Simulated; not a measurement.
# CH₄+ (doublet): one geometry, many settings at a displaced geometry (v1)

Aim: run CH₄+ (doublet) at one geometry under a spread of methods and options, and see what each costs and gives.

Program: an electronic-structure code, Gaussian basis. Level of theory: the settings change from run to run. These are calculated values, not measurements.

13 further runs of the same task are left out: 1 for a mislabelled method, 3 that didn't finish, 9 set aside as unsound or not needed.

## Step 1: The geometry

The geometry is a PBE0/def2-TZVP stationary point (not a proven minimum) with its atoms shifted at random (size 0.040 Å).

5 atoms, charge 1, spin multiplicity 2.

Atoms are counted from 1 here; the program's logs count them from 0.

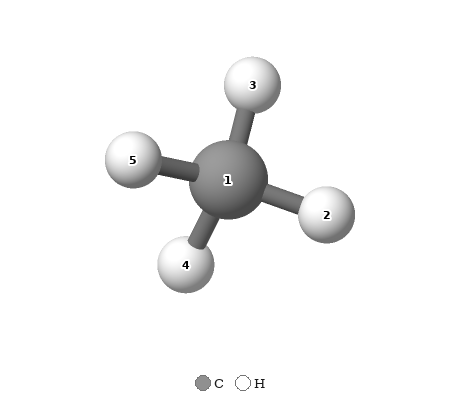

The structure; carbon grey, hydrogen white; atoms are numbered from 1 in the order of the file.

Geometry (Å):

```
C     0.0067   -0.0002    0.0103
H     0.3706    0.7336    0.7472
H    -0.3203   -0.7021    0.7048
H    -0.4111    0.7263   -0.7666
H     0.2805   -0.7549   -0.8084
```

## Step 2: CASSCF(1,3)/cc-pVDZ

Input file in.yaml:

```yaml
crystal:
  periodic: [false, false, false]
  atoms:
    - {symbol: C, position_ang: [0.006747, -0.000246, 0.010325]}
    - {symbol: H, position_ang: [0.370563, 0.733604, 0.747152]}
    - {symbol: H, position_ang: [-0.320322, -0.702123, 0.704767]}
    - {symbol: H, position_ang: [-0.411121, 0.726333, -0.766551]}
    - {symbol: H, position_ang: [0.280486, -0.754885, -0.808404]}
basis:
  gaussian: {orbitals: cc-pVDZ}
total_charge: 1
magnetization: {spin_polarized: false, initial_magnetization: 1}
correlation: {active_space: {window: {electrons: 1, orbitals: 3}}}
```

On the command line:

```bash
dft run in.yaml --threads 1 --pin off --events-out ev --progress --plain --max-ram 2393MiB
```

What it wrote:

```text
Functional definition: HF
  name "HF"
  cite "Fock, Z. Phys. 61, 126 (1930) doi:10.1007/BF01340294"
  parent pbe
  exchange = exact_x
  correlation = 0
301 factors; integrals over basis functions are off by at most 8.8e-4 eV
mean field evaluation 1: about -1080.5837 eV, gradient 2.1e1 eV
mean field evaluation 2: about -1080.5833 eV, gradient 2.1e1 eV
mean field evaluation 4: about -1081.7154 eV, gradient 9.5e-1 eV
mean field evaluation 8: about -1081.7187 eV, gradient 1.4e-6 eV
mean field -1081.71870357 eV, -39.7524291409 hartree, gradient 2.2e-6 eV, S^2 0.750000; 0 other end points of the search recorded, 0 dependent functions left out
reference -1081.71870357 eV, -39.7524291409 hartree; 5, 4 occupied and 29, 30 virtual orbitals, 301 factors
state -1081.71870357 eV, -39.7524291409 hartree
Total energy: -1081.71870357 eV, -39.7524291409 hartree
```

Run time: 0.18 s. Hardware: 1 thread of Arm Neoverse V1, shared host.

From the report: 3 determinants; active occupations 1.00, 0.00, 0.00. With so small a space the active step adds no correlation: the energy is the mean field's.

## Step 3: CCSD on UHF/6-31G*

Edit in.yaml of step 2 so:

```diff
@@ -9,5 +9,6 @@
 basis:
-  gaussian: {orbitals: cc-pVDZ}
+  gaussian: {orbitals: "6-31G*"}
 total_charge: 1
-magnetization: {spin_polarized: false, initial_magnetization: 1}
-correlation: {active_space: {window: {electrons: 1, orbitals: 3}}}
+magnetization: {spin_polarized: true, initial_magnetization: 1}
+correlation: {method: ccsd, electrons: outside_noble_gas}
+scf: {lower_state_search: off}
```

Launched as before.

What it wrote, cut to the lines that bear on the results:

```text
Functional definition: HF
  name "HF"
  cite "Fock, Z. Phys. 61, 126 (1930) doi:10.1007/BF01340294"
  parent pbe
[...]
270 factors; integrals over basis functions are off by at most 5.5e-4 eV
[...]
mean field -1081.52242233 eV, -39.7452159384 hartree, gradient 1.2e-6 eV, S^2 0.754090; 0 other end points of the search recorded, 0 dependent functions left out
1 core orbitals not correlated: weight in the atoms' cores, before any rotation towards them, 1.000 or more for the frozen orbitals, at most 0.000 for the correlated occupied ones
reference -1081.52242233 eV, -39.7452159384 hartree; 4, 3 occupied and 18, 19 virtual orbitals, 270 factors
second order -3.22827268 eV of doubles, -0.00000000 eV of singles
cycle   1  -3.65756715 eV  change   -4.3e-1 eV  update   4.2e-2
[...]
cycle  10  -3.81552303 eV  change    4.6e-7 eV  update   2.4e-6
Total energy: -1085.33794535 eV, -39.8854338233 hartree
Checks for a lower state left out: stability, starts, cluster_reference, orbital_swaps, neighbouring_geometries, increment
```

Wall time 0.18 s (1 thread of Arm Neoverse V1, shared host).

From the report: ⟨S²⟩ of the determinant 0.754 (pure doublet: 0.75); correlation -3.8155 eV; T1 0.009; largest double amplitude 0.04.

## Step 4: MRCISD+Q(1,2)/cc-pVDZ

Edit in.yaml of step 3 so:

```diff
@@ -9,6 +9,6 @@
 basis:
-  gaussian: {orbitals: "6-31G*"}
+  gaussian: {orbitals: cc-pVDZ}
 total_charge: 1
-magnetization: {spin_polarized: true, initial_magnetization: 1}
-correlation: {method: ccsd, electrons: outside_noble_gas}
+magnetization: {spin_polarized: false, initial_magnetization: 1}
+correlation: {method: fic_mrcisd_q, electrons: outside_noble_gas, active_space: {window: {electrons: 1, orbitals: 2}}}
 scf: {lower_state_search: off}
```

The command is unchanged.

What it wrote, cut to the lines that bear on the results:

```text
Functional definition: HF
  name "HF"
  cite "Fock, Z. Phys. 61, 126 (1930) doi:10.1007/BF01340294"
  parent pbe
[...]
301 factors; integrals over basis functions are off by at most 8.8e-4 eV
[...]
mean field -1081.71870357 eV, -39.7524291409 hartree, gradient 2.2e-6 eV, S^2 0.750000; 0 other end points of the search recorded, 0 dependent functions left out
reference -1081.71870357 eV, -39.7524291409 hartree; 5, 4 occupied and 29, 30 virtual orbitals, 301 factors
state -1081.71870357 eV, -39.7524291409 hartree
contracted CI cycle   1: correlation 0.00000000 eV, 0.0000000000 hartree, residual 1.83e1 eV
contracted CI cycle   2: correlation -4.12946360 eV, -0.1517549882 hartree, residual 2.28e0 eV
contracted CI cycle   3: correlation -4.20886281 eV, -0.1546728553 hartree, residual 4.99e-1 eV
contracted CI cycle   4: correlation -4.21321555 eV, -0.1548328156 hartree, residual 1.41e-1 eV
contracted CI cycle   5: correlation -4.21356882 eV, -0.1548457979 hartree, residual 4.65e-2 eV
contracted CI cycle   6: correlation -4.21360438 eV, -0.1548471049 hartree, residual 1.34e-2 eV
contracted CI cycle   7: correlation -4.21360745 eV, -0.1548472179 hartree, residual 4.03e-3 eV
contracted CI cycle   8: correlation -4.21360786 eV, -0.1548472329 hartree, residual 1.79e-3 eV
contracted CI cycle   9: correlation -4.21360793 eV, -0.1548472354 hartree, residual 6.73e-4 eV
state -1081.71870357 eV, -39.7524291409 hartree; corrected -1086.19674823 eV, -39.9169942468 hartree
WARN: 1 active orbitals are nearly empty or full. The corrections depend on them more than the energy does, and are more stable in an active space without them
Total energy: -1086.19674823 eV, -39.9169942468 hartree
Checks for a lower state left out: stability, starts, cluster_reference, orbital_swaps, neighbouring_geometries, increment
```

Run time: 0.3 s. Hardware: 1 thread of Arm Neoverse V1, shared host.

From the report: 2 determinants; active occupations 1.00, 0.00. The report marks this result as in doubt.

## Step 5: MP2 on ROHF/STO-3G

Edit in.yaml of step 4 so:

```diff
@@ -9,6 +9,7 @@
 basis:
-  gaussian: {orbitals: cc-pVDZ}
+  gaussian: {orbitals: STO-3G}
 total_charge: 1
 magnetization: {spin_polarized: false, initial_magnetization: 1}
-correlation: {method: fic_mrcisd_q, electrons: outside_noble_gas, active_space: {window: {electrons: 1, orbitals: 2}}}
+correlation: {method: mp2, electrons: valence}
 scf: {lower_state_search: off}
+output: {forces: true}
```

The command is unchanged.

What it wrote, cut to the lines that bear on the results:

```text
Functional definition: HF
  name "HF"
  cite "Fock, Z. Phys. 61, 126 (1930) doi:10.1007/BF01340294"
  parent pbe
[...]
114 factors; integrals over basis functions are off by at most 4.2e-5 eV
[...]
mean field -1068.95763452 eV, -39.2834685031 hartree, gradient 2.8e-6 eV, S^2 0.750000; 0 other end points of the search recorded, 0 dependent functions left out
1 core orbitals not correlated: weight in the atoms' cores, before any rotation towards them, 1.000 or more for the frozen orbitals, at most 0.000 for the correlated occupied ones
reference -1068.95763452 eV, -39.2834685031 hartree; 4, 3 occupied and 4, 5 virtual orbitals, 114 factors
second order -1.33703607 eV of doubles, -0.01172630 eV of singles
[...]
Total energy: -1070.30639689 eV, -39.3330346061 hartree
Atom 0 at     0.006747    -0.000246     0.010325 Å, force     0.546920     1.828538    -3.373180 eV/Å
Atom 1 at     0.370563     0.733604     0.747152 Å, force     1.053665     1.278802     0.677374 eV/Å
Atom 2 at    -0.320322    -0.702123     0.704767 Å, force    -1.856839    -3.281796     2.930971 eV/Å
Atom 3 at    -0.411121     0.726333    -0.766551 Å, force    -0.338131     0.295107    -0.057125 eV/Å
Atom 4 at     0.280486    -0.754885    -0.808404 Å, force     0.594385    -0.120652    -0.178040 eV/Å
Dipole moment:    -0.004811     0.002842    -0.074836 e Å
Checks for a lower state left out: starts, cluster_reference, orbital_swaps, neighbouring_geometries, increment
```

It took 0.09 s on 1 thread of Arm Neoverse V1, shared host.

## Step 6: CCSD(T) on UHF/cc-pVDZ

Edit in.yaml of step 5 so:

```diff
@@ -9,7 +9,5 @@
 basis:
-  gaussian: {orbitals: STO-3G}
+  gaussian: {orbitals: cc-pVDZ}
 total_charge: 1
-magnetization: {spin_polarized: false, initial_magnetization: 1}
-correlation: {method: mp2, electrons: valence}
-scf: {lower_state_search: off}
-output: {forces: true}
+magnetization: {spin_polarized: true, initial_magnetization: 1}
+correlation: {method: ccsd_t, electrons: all, diis_vectors: 1}
```

The command is unchanged.

What it wrote, cut to the lines that bear on the results:

```text
Functional definition: HF
  name "HF"
  cite "Fock, Z. Phys. 61, 126 (1930) doi:10.1007/BF01340294"
  parent pbe
[...]
301 factors; integrals over basis functions are off by at most 8.8e-4 eV
[...]
mean field -1081.81234141 eV, -39.7558702679 hartree, gradient 1.9e-6 eV, S^2 0.756619; 1 other end points of the search recorded, 0 dependent functions left out
reference -1081.81234141 eV, -39.7558702679 hartree; 5, 4 occupied and 29, 30 virtual orbitals, 301 factors
second order -3.70914841 eV of doubles, -0.00000000 eV of singles
cycle   1  -4.18906556 eV  change   -4.8e-1 eV  update   4.1e-2
[...]
cycle  13  -4.34829855 eV  change    6.4e-7 eV  update   1.0e-5
perturbative correction -0.08926933 eV, -0.0032805875 hartree
Total energy: -1086.24990929 eV, -39.9189478799 hartree
```

It took 0.45 s on 1 thread of Arm Neoverse V1, shared host.

From the report: ⟨S²⟩ of the determinant 0.757 (pure doublet: 0.75); correlation -4.4376 eV; T1 0.007; largest double amplitude 0.04.

## Step 7: CCSD(T) on ROHF/cc-pVDZ

Edit in.yaml of step 6 so:

```diff
@@ -11,3 +11,4 @@
 total_charge: 1
-magnetization: {spin_polarized: true, initial_magnetization: 1}
-correlation: {method: ccsd_t, electrons: all, diis_vectors: 1}
+magnetization: {spin_polarized: false, initial_magnetization: 1}
+correlation: {method: ccsd_t, electrons: outside_noble_gas}
+accuracy: high
```

Same command.

What it wrote, cut to the lines that bear on the results:

```text
Functional definition: HF
  name "HF"
  cite "Fock, Z. Phys. 61, 126 (1930) doi:10.1007/BF01340294"
  parent pbe
[...]
741 factors; integrals over basis functions are off by at most 2.9e-9 eV
[...]
mean field -1081.71871408 eV, -39.7524295273 hartree, gradient 2.3e-8 eV, S^2 0.750000; 0 other end points of the search recorded, 0 dependent functions left out
1 core orbitals not correlated: weight in the atoms' cores, before any rotation towards them, 1.000 or more for the frozen orbitals, at most 0.000 for the correlated occupied ones
reference -1081.71871408 eV, -39.7524295273 hartree; 4, 3 occupied and 29, 30 virtual orbitals, 741 factors
second order -3.68595658 eV of doubles, -0.06012012 eV of singles
cycle   1  -4.22357014 eV  change   -4.8e-1 eV  update   3.9e-2
[...]
cycle  22  -4.37114011 eV  change   1.0e-10 eV  update  4.6e-10
perturbative correction -0.08986369 eV, -0.0033024299 hartree
Total energy: -1086.17971789 eV, -39.9163683935 hartree
```

It took 0.9 s on 1 thread of Arm Neoverse V1, shared host.

From the report: correlation -4.4610 eV; T1 0.012; largest double amplitude 0.04.

## Step 8: BCCD/def2-TZVP

Edit in.yaml of step 7 so:

```diff
@@ -9,6 +9,6 @@
 basis:
-  gaussian: {orbitals: cc-pVDZ}
+  gaussian: {orbitals: def2-TZVP}
 total_charge: 1
-magnetization: {spin_polarized: false, initial_magnetization: 1}
-correlation: {method: ccsd_t, electrons: outside_noble_gas}
-accuracy: high
+magnetization: {spin_polarized: true, initial_magnetization: 1}
+hamiltonian: {xc: {name: PBE0}}
+correlation: {method: bccd, electrons: valence}
```

Same command.

What it wrote, cut to the lines that bear on the results:

```text
Functional definition: PBE0
  name "PBE0"
  cite "Adamo & Barone, J. Chem. Phys. 110, 6158 (1999) doi:10.1063/1.478522"
  cite "Perdew, Burke & Ernzerhof, Phys. Rev. Lett. 77, 3865 (1996) doi:10.1103/PhysRevLett.77.3865"
  parent pbe
[...]
395 factors; integrals over basis functions are off by at most 1.0e-3 eV
[...]
mean field -1088.65092482 eV, -40.0071835729 hartree, gradient 2.7e-6 eV, S^2 0.752545; 0 other end points of the search recorded, 0 dependent functions left out
1 core orbitals not correlated: weight in the atoms' cores, before any rotation towards them, 1.000 or more for the frozen orbitals, at most 0.000 for the correlated occupied ones
reference -1082.05256545 eV, -39.7646983386 hartree; 4, 3 occupied and 50, 51 virtual orbitals, 395 factors
second order -4.34339306 eV of doubles, -0.07417515 eV of singles
cycle   1  -4.81281279 eV  change   -4.0e-1 eV  update   3.9e-2
[...]
cycle  10  -4.95494635 eV  change   -3.1e-6 eV  update   6.0e-6
Total energy: -1087.00751179 eV, -39.9467892582 hartree
```

It took 1.8 s on 1 thread of Arm Neoverse V1, shared host.

From the report: ⟨S²⟩ of the determinant 0.753 (pure doublet: 0.75); correlation -4.9549 eV; largest double amplitude 0.03.

## Step 9: MRCISD+Q(relaxed)(3,6)/def2-SVP

Edit in.yaml of step 8 so:

```diff
@@ -9,6 +9,6 @@
 basis:
-  gaussian: {orbitals: def2-TZVP}
+  gaussian: {orbitals: def2-SVP, point_charges: [{charge: 0.50, position_ang: [3.986, -0.852, 0.027]}]}
 total_charge: 1
-magnetization: {spin_polarized: true, initial_magnetization: 1}
-hamiltonian: {xc: {name: PBE0}}
-correlation: {method: bccd, electrons: valence}
+magnetization: {spin_polarized: false, initial_magnetization: 1}
+correlation: {method: fic_mrcisd_q_relaxed, electrons: outside_noble_gas, active_space: {window: {electrons: 3, orbitals: 6}}}
+scf: {lower_state_search: full}
```

The command is unchanged.

What it wrote, cut to the lines that bear on the results:

```text
Functional definition: HF
  name "HF"
  cite "Fock, Z. Phys. 61, 126 (1930) doi:10.1007/BF01340294"
  parent pbe
[...]
353 factors; integrals over basis functions are off by at most 1.1e-3 eV
[...]
mean field -1079.14282460 eV, -39.6577673346 hartree, gradient 1.3e-6 eV, S^2 0.750000; 3 other end points of the search recorded, 0 dependent functions left out
reference -1079.14282460 eV, -39.6577673346 hartree; 5, 4 occupied and 29, 30 virtual orbitals, 353 factors
state -1080.01760151 eV, -39.6899147934 hartree
contracted CI cycle   1: correlation 0.00000000 eV, 0.0000000000 hartree, residual 1.71e1 eV
contracted CI cycle   2: correlation -3.31080883 eV, -0.1216699803 hartree, residual 3.24e0 eV
contracted CI cycle   3: correlation -3.43674196 eV, -0.1262979376 hartree, residual 1.05e0 eV
contracted CI cycle   4: correlation -3.45087825 eV, -0.1268174366 hartree, residual 4.16e-1 eV
[...]
contracted CI cycle   4: correlation -3.45165119 eV, -0.1268458417 hartree, residual 4.10e-1 eV
contracted CI cycle   5: correlation -3.45405451 eV, -0.1269341620 hartree, residual 1.49e-1 eV
contracted CI cycle   6: correlation -3.45437886 eV, -0.1269460815 hartree, residual 5.78e-2 eV
contracted CI cycle   7: correlation -3.45443430 eV, -0.1269481189 hartree, residual 2.64e-2 eV
contracted CI cycle   8: correlation -3.45444587 eV, -0.1269485444 hartree, residual 1.18e-2 eV
contracted CI cycle   9: correlation -3.45444805 eV, -0.1269486245 hartree, residual 4.86e-3 eV
contracted CI cycle  10: correlation -3.45444842 eV, -0.1269486378 hartree, residual 1.97e-3 eV
contracted CI cycle  11: correlation -3.45444848 eV, -0.1269486400 hartree, residual 7.94e-4 eV
state -1080.01537883 eV, -39.6898331113 hartree; corrected -1083.64099557 eV, -39.8230720691 hartree
state -1080.01760151 eV, -39.6899147934 hartree; corrected -1083.64112846 eV, -39.8230769526 hartree
Total energy: -1083.64112846 eV, -39.8230769526 hartree
```

Run time: 2 s. Hardware: 1 thread of Arm Neoverse V1, shared host.

From the report: 90 determinants; active occupations 1.97, 1.00, 0.02, 0.01, 0.00, 0.00.

## Step 10: All runs side by side

Where basis and cores are those of an earlier UCCSDT(Q)/cc-pVDZ run (-1086.1978 eV), and the state is the same kind, the miss against it is given. † marks a result that the program doubts.

```tsv
level	correlated	functions	energy (eV)	from UCCSDT(Q) (meV)	time
CASSCF(1,3)/cc-pVDZ		34	-1081.7187	4479.1	0.18 s
CCSD on UHF/6-31G*	outside noble gas	23	-1085.3379		0.18 s
MRCISD+Q(1,2)/cc-pVDZ †	outside noble gas	34	-1086.1967	1.0	0.3 s
MP2 on ROHF/STO-3G	valence	9	-1070.3064		0.09 s
CCSD(T) on UHF/cc-pVDZ	all	34	-1086.2499		0.45 s
CCSD(T) on ROHF/cc-pVDZ	outside noble gas	34	-1086.1797	18.0	0.9 s
BCCD/def2-TZVP (on PBE0 orbitals)	valence	55	-1087.0075		1.8 s
MRCISD+Q(relaxed)(3,6)/def2-SVP (beside a point charge)	outside noble gas	34	-1083.6411		2 s
```

## Step 11: Outcome

| quantity | value |
| --- | --- |
| runs | 8 |
| quickest | MP2 on ROHF/STO-3G, 0.09 s |
| slowest | MRCISD+Q(relaxed)(3,6)/def2-SVP (beside a point charge), 2 s |

What this shows: Total energies in different bases, with other cores or another treatment of relativity can't be set against each other. MRCISD+Q(relaxed)(3,6)/def2-SVP (beside a point charge) took 22 times as long as MP2 on ROHF/STO-3G; the jobs differ in more than the method. Among the correlated runs with a miss given, it spans +1 to +18 meV. Hartree-Fock, CASSCF and CASCI lack dynamic correlation by design.
